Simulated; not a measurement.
Run report: Ti⁺, atomic calculation

System: the Ti⁺ ion in the configuration [Ar] 3d2 4s1 (3d3/2: 2).
Method: Dirac Kohn-Sham, PBE, spin-unpolarised, spherical densities, point nucleus (the in-house radial solver).

## Input file
```
Z 22
configuration [Ar] 3d2 4s1
relativity Dirac
functional pbe,pbe
spin unpolarised
j_filling energy
nucleus point
c 137.035999084
```

Energies in input and log are in hartree, lengths in bohr.

Hardware: 1 CPU thread, shared host.

## Output
```
1s1/2   1   2.0000        -179.16858615
2s1/2   1   2.0000         -19.99252922
2p1/2   1   2.0000         -16.72884716
2p3/2   1   4.0000         -16.51668152
3s1/2   1   2.0000          -2.56834693
3p1/2   1   2.0000          -1.71124927
3p3/2   1   4.0000          -1.68710689
3d3/2   1   2.0000          -0.41834893
3d5/2   1   0.0000          -0.41656569
4s1/2   1   1.0000          -0.38024028
Etot -853.3051538612062
Ekin 861.6437590597693
Encl -2024.4337432557904
Eh 351.2662148260455
Exc -41.781384491230554
err 2.2664669533085e-09
it 14
```

## Orbitals

```tsv
orbital	occupation	energy (eV)	⟨r⟩ (bohr)	outer maximum (bohr)
1s	2	−4875.4	0.06959	0.0455
2s	2	−544.024	0.3247	0.269
2p1/2	2	−455.215	0.2880	0.218
2p3/2	4	−449.442	0.2907	0.220
3s	2	−69.888	1.007	0.870
3p1/2	2	−46.565	1.080	0.898
3p3/2	4	−45.909	1.089	0.905
3d3/2	2	−11.384	1.517	0.978
3d5/2	0	−11.335	1.522	0.980
4s	1	−10.347	3.190	2.75
```

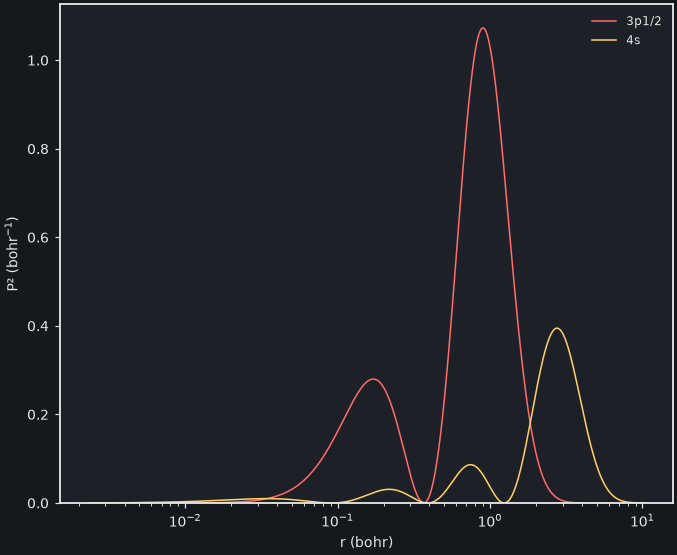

The radial probability densities P² (large components) of 3p1/2 and 4s. 3p1/2: outer maximum at 0.898 bohr, ⟨r⟩ = 1.08 bohr, 1 node, eigenvalue −46.6 eV; 4s: outer maximum at 2.75 bohr, ⟨r⟩ = 3.19 bohr, 3 nodes, eigenvalue −10.3 eV.

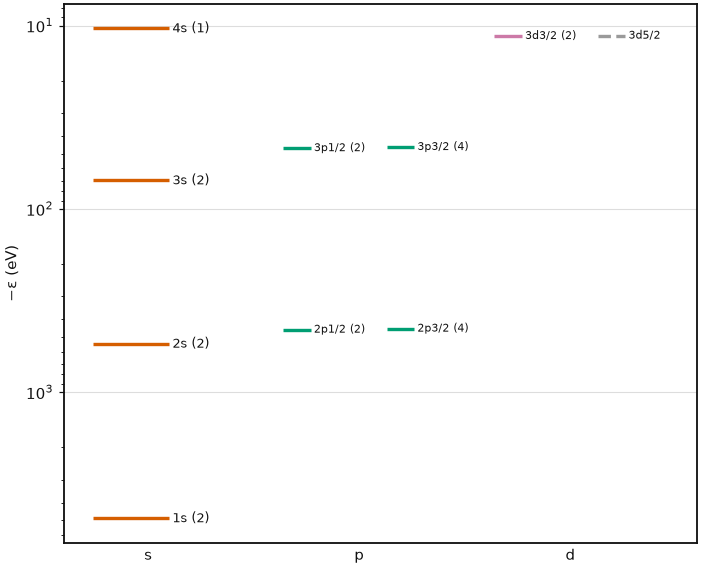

The occupied levels and a few empty ones, on a logarithmic scale of binding energy, are drawn by angular momentum (occupations in brackets, the lower j at the left of each column, empty levels dashed). The highest occupied level is 4s at −10.3 eV. The highest 5 occupied levels, from the top down, are 4s (−10.3 eV), 3d3/2 (−11.4 eV), 3p3/2 (−45.9 eV), 3p1/2 (−46.6 eV), 3s (−69.9 eV). The lowest empty level drawn is 3d5/2 at −11.3 eV, below the highest occupied one, so this filling isn't the aufbau one. Spin-orbit splittings: 3d 0.0485 eV, 3p 0.657 eV, 2p 5.77 eV. The order isn't aufbau: the empty 3d5/2 level lies under the highest occupied one.

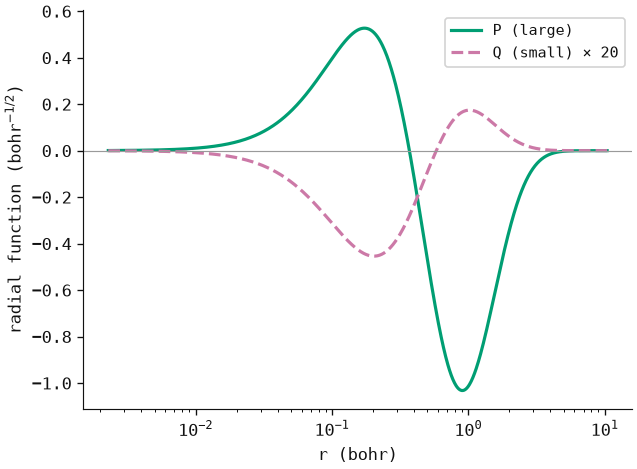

The large and small radial components of one occupied spinor. It is 3p3/2. The spinor has κ = −2: the large component has l = 1 and 1 radial node (r = 0.370 bohr), the small one has l = 2. The small component carries 0.019 % of the norm; ⟨r⟩ = 1.09 bohr and the eigenvalue is −45.9 eV. The nodes of P give n − l − 1 and its extent picks the shell; Q has as many nodes as P for κ < 0 and one more for κ > 0.

## Results in brief

```tsv
quantity	value
outcome	converged
total energy	−853.305154 hartree
kinetic energy	861.643759 hartree
electron–nucleus energy	−2024.4337 hartree
Hartree energy	351.266215 hartree
exchange–correlation energy	−41.781384 hartree
radius at density 0.001 e/bohr³	4.19 bohr
SCF iterations	14
```

Time and hardware: the run behind this took 0.1 s on one thread (processor not recorded).
